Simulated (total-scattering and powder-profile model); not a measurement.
# Preferred orientation in the powder pattern of InRhO₃

InRhO₃ in the orthorhombic space group Pnma, with a = 5.499 Å, b = 7.866 Å and c = 5.341 Å (computed by DFT). The lines were simulated for Cu Kα₁ radiation, once for crystallites that point in all directions alike and once for a sample with a preferred orientation. Lines that stand closer than their width are drawn as one, and each pattern is scaled to its own strongest.

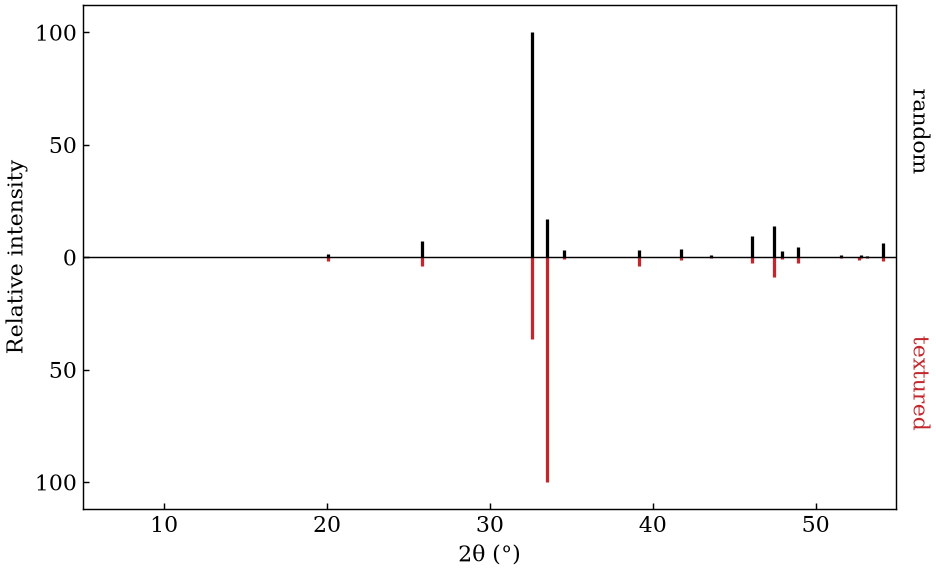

(002) at 33.5° changes most, from 17 % to 100 % of the strongest peak. The texture follows the March–Dollase function with parameter 0.5, under 1: crystallites lie mostly with (001) planes parallel to the sample's surface, as plates do, and reflections of planes near to them gain. Positions don't change, so such a pattern still fits the lattice but not the intensities that the structure alone would give. The run says nothing on whether this crystal structure is the stable one.
